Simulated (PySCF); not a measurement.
# PBE/STO-3G run of AlH2Cl (SMILES [H][Al]([H])[Cl])

What is the vertical singlet–triplet gap of AlH2Cl at PBE/STO-3G? 

The results are computed with PySCF 2.14.0.

9 further runs of the same task are left out: 9 set aside as unsound or not needed.

**1. The system as given**

The species is AlH2Cl (4 atoms), meant as a singlet with charge 0. As SMILES, `[H][Al]([H])[Cl]`. Geometry: a GFN2-xTB relaxation, a rough one for these elements and not checked as a minimum.

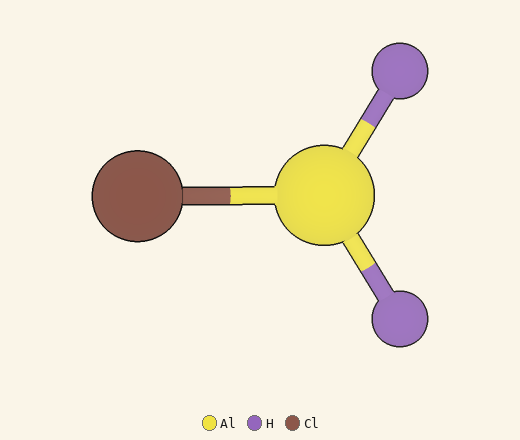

Viewed from a chosen angle; aluminium yellow, hydrogen purple, chlorine brown.

**2. A single-point energy at PBE/STO-3G**

Contents of calc.py:

```python
from pyscf import gto, dft

mol = gto.Mole()
mol.atom = [
    ('Al', (0.049780, 0.082930, -0.002200)),
    ('H', (1.587020, 0.109500, 0.013310)),
    ('H', (-0.651090, 1.451440, -0.019500)),
    ('Cl', (-0.985710, -1.643880, 0.008400)),
]
mol.max_memory = 1860
mol.verbose = 4
mol.basis = 'sto-3g'
mol.build()

calc0 = dft.RKS(mol, xc='pbe')
calc0.conv_tol = 1e-10
calc0.grids.level = 5
calc0.kernel()
if not calc0.converged:
    calc0 = calc0.newton().run(calc0.mo_coeff, calc0.mo_occ)

e_tot = calc0.e_tot
print('E(%s) = %.9f' % ('PBE', e_tot))
```

The run is started by

```console
$ OMP_NUM_THREADS=1 python calc.py
```

The log of the run:

```text
PySCF version 2.14.0

[INPUT] num. atoms = 4
[INPUT] num. electrons = 32
[INPUT] charge = 0
[INPUT] spin (= nelec alpha-beta = 2S) = 0
[INPUT] symmetry False subgroup None
[INPUT] Mole.unit = angstrom
[INPUT] Symbol           X                Y                Z      unit          X                Y                Z       unit  Magmom
[INPUT]  1 Al     0.049780000000   0.082930000000  -0.002200000000 AA    0.094070566481   0.156714987510  -0.004157397474 Bohr   0.0
[INPUT]  2 H      1.587020000000   0.109500000000   0.013310000000 AA    2.999033154207   0.206925010640   0.025152254718 Bohr   0.0
[INPUT]  3 H     -0.651090000000   1.451440000000  -0.019500000000 AA   -1.230381782443   2.742824086239  -0.036849659429 Bohr   0.0
[INPUT]  4 Cl    -0.985710000000  -1.643880000000   0.008400000000 AA   -1.862721938245  -3.106482981650   0.015873699446 Bohr   0.0

nuclear repulsion = 73.0114493092243
number of shells = 12
number of NR pGTOs = 60
number of NR cGTOs = 20
basis = sto-3g
ecp = {}

******** <class 'pyscf.dft.rks.RKS'> ********
method = RKS
initial guess = minao
damping factor = 0
level_shift factor = 0
DIIS = <class 'pyscf.scf.diis.CDIIS'>
diis_start_cycle = 1
diis_space = 8
diis_damp = 0
SCF conv_tol = 1e-10
SCF conv_tol_grad = None
SCF max_cycles = 50
direct_scf = True
direct_scf_tol = 1e-13
XC library pyscf.dft.libxc version 7.0.0
    S. Lehtola, C. Steigemann, M. J.T. Oliveira, and M. A.L. Marques.,  SoftwareX 7, 1–5 (2018)
XC functionals = pbe
    J. P. Perdew, K. Burke, and M. Ernzerhof.,  Phys. Rev. Lett. 77, 3865 (1996)
    J. P. Perdew, K. Burke, and M. Ernzerhof.,  Phys. Rev. Lett. 78, 1396 (1997)
    J. P. Perdew, K. Burke, and M. Ernzerhof.,  Phys. Rev. Lett. 77, 3865 (1996)
    J. P. Perdew, K. Burke, and M. Ernzerhof.,  Phys. Rev. Lett. 78, 1396 (1997)
radial grids:
    Treutler-Ahlrichs [JCP 102, 346 (1995); DOI:10.1063/1.469408] (M4) radial grids

becke partition: Becke, JCP 88, 2547 (1988); DOI:10.1063/1.454033
pruning grids: <function nwchem_prune>
grids dens level: 5
symmetrized grids: False
atomic radii adjust function: <function treutler_atomic_radii_adjust>
small_rho_cutoff = 0
Set gradient conv threshold to 1e-05
Initial guess from minao.
tot grids = 133176
init E= -695.132191199107
  HOMO = -0.31422481309154  LUMO = 0.0271659178158787  gap/eV = 9.28971
cycle= 1 E= -695.539567001787  delta_E= -0.407  |g|= 0.338  |ddm|= 2.09
  HOMO = -0.137041865332755  LUMO = 0.0330054498089271  gap/eV = 4.62722
cycle= 2 E= -695.530507783881  delta_E= 0.00906  |g|= 0.375  |ddm|=  1.4
  HOMO = -0.168863149188104  LUMO = 0.0887384849472229  gap/eV = 7.00970
cycle= 3 E= -695.589371245489  delta_E= -0.0589  |g|= 0.0217  |ddm|= 0.758
  HOMO = -0.167399970205524  LUMO = 0.0873645410055225  gap/eV = 6.93250
cycle= 4 E= -695.58965364816  delta_E= -0.000282  |g|= 0.00655  |ddm|= 0.0778
  HOMO = -0.168150126904457  LUMO = 0.0867640436664076  gap/eV = 6.93657
cycle= 5 E= -695.589679562094  delta_E= -2.59e-05  |g|= 0.000426  |ddm|= 0.0176
  HOMO = -0.16820073180309  LUMO = 0.0868211902996646  gap/eV = 6.93950
cycle= 6 E= -695.589679652963  delta_E= -9.09e-08  |g|= 1.2e-05  |ddm|= 0.000873
  HOMO = -0.168203025398086  LUMO = 0.0868210314366523  gap/eV = 6.93956
cycle= 7 E= -695.589679653047  delta_E= -8.38e-11  |g|= 4.92e-07  |ddm|= 3.07e-05
  HOMO = -0.16820306402397  LUMO = 0.0868211661202639  gap/eV = 6.93956
Extra cycle  E= -695.589679653048  delta_E= -4.55e-13  |g|= 3.95e-07  |ddm|= 2.02e-06
converged SCF energy = -695.589679653048
E(PBE) = -695.589679653
```

Wall time 1.9 s (1 thread of Arm Neoverse V2, shared host); peak memory 0.2 GiB.

**3. The triplet, same level**

Contents of start.xyz:

```xyz
4

Al     0.049780     0.082930    -0.002200
H      1.587020     0.109500     0.013310
H     -0.651090     1.451440    -0.019500
Cl    -0.985710    -1.643880     0.008400
```

Contents of run.py:

```python
from pyscf import gto, dft

system = gto.M(
    atom='start.xyz',
    spin=2,
    basis='sto-3g',
    charge=0,
    max_memory=1860,
    verbose=4,
)

mf = dft.UKS(system)
mf.xc = 'pbe'
mf.grids.level = 5
mf.conv_tol = 1e-10
mf.kernel()
if not mf.converged:
    mf = mf.newton().run(mf.mo_coeff, mf.mo_occ)

e_tot = mf.e_tot
print('E(%s) = %.9f' % ('PBE', e_tot))
```

The run is started by

```console
$ OMP_NUM_THREADS=1 python run.py
```

The log of the run:

```text
PySCF version 2.14.0

[INPUT] num. atoms = 4
[INPUT] num. electrons = 32
[INPUT] charge = 0
[INPUT] spin (= nelec alpha-beta = 2S) = 2
[INPUT] symmetry False subgroup None
[INPUT] Mole.unit = angstrom
[INPUT] Symbol           X                Y                Z      unit          X                Y                Z       unit  Magmom
[INPUT]  1 Al     0.049780000000   0.082930000000  -0.002200000000 AA    0.094070566481   0.156714987510  -0.004157397474 Bohr   0.0
[INPUT]  2 H      1.587020000000   0.109500000000   0.013310000000 AA    2.999033154207   0.206925010640   0.025152254718 Bohr   0.0
[INPUT]  3 H     -0.651090000000   1.451440000000  -0.019500000000 AA   -1.230381782443   2.742824086239  -0.036849659429 Bohr   0.0
[INPUT]  4 Cl    -0.985710000000  -1.643880000000   0.008400000000 AA   -1.862721938245  -3.106482981650   0.015873699446 Bohr   0.0

nuclear repulsion = 73.0114493092243
number of shells = 12
number of NR pGTOs = 60
number of NR cGTOs = 20
basis = sto-3g
ecp = {}

[... 37 lines left out ...]
[... the frontier-level lines of each cycle are left out ...]
[... 5 lines left out ...]
[... 5 lines left out ...]
[... 5 lines left out ...]
[... 5 lines left out ...]
[... 5 lines left out ...]
[... 1 line left out ...]
cycle= 6 E= -695.326467686064  delta_E= -2.51e-05  |g|= 0.000566  |ddm|= 0.0142


cycle= 7 E= -695.326468101293  delta_E= -4.15e-07  |g|= 0.000351  |ddm|= 0.00644


cycle= 8 E= -695.3264683263  delta_E= -2.25e-07  |g|= 0.00017  |ddm|= 0.00235


cycle= 9 E= -695.326468369197  delta_E= -4.29e-08  |g|= 7.24e-05  |ddm|= 0.000666


cycle= 10 E= -695.326468378483  delta_E= -9.29e-09  |g|= 3e-06  |ddm|= 0.000263


cycle= 11 E= -695.3264683785  delta_E= -1.69e-11  |g|= 2.9e-07  |ddm|= 9.4e-06


Extra cycle  E= -695.326468378496  delta_E= 3.64e-12  |g|= 1.34e-06  |ddm|= 5.7e-06
converged SCF energy = -695.326468378496  <S^2> = 2.0011537  2S+1 = 3.000769
E(PBE) = -695.326468378
```

Wall time 3.9 s (1 thread of Arm Neoverse V2, shared host); peak memory 0.2 GiB.

**4. Results**

Level: PBE/STO-3G.

| quantity | value |
| --- | --- |
| singlet: total energy | -695.58968 Eh |
| singlet: dipole moment | 1.88 D |
| singlet: HOMO energy | -4.58 eV |
| singlet: LUMO energy | 2.36 eV |
| singlet: HOMO–LUMO gap | 6.94 eV |
| triplet: total energy | -695.32647 Eh |
| triplet: dipole moment | 1.72 D |
| triplet: ⟨S²⟩ | 2.001 |
| vertical energy of the triplet above the singlet | 7.162 eV |

**Reading.** At this shape the triplet lies 7.16 eV (691 kJ/mol) above the singlet. In a minimal basis such a difference can be off by several eV, whatever the method. Mulliken charges (singlet) run from -0.42 on Cl4 to +0.83 on Al1; they depend strongly on the basis.
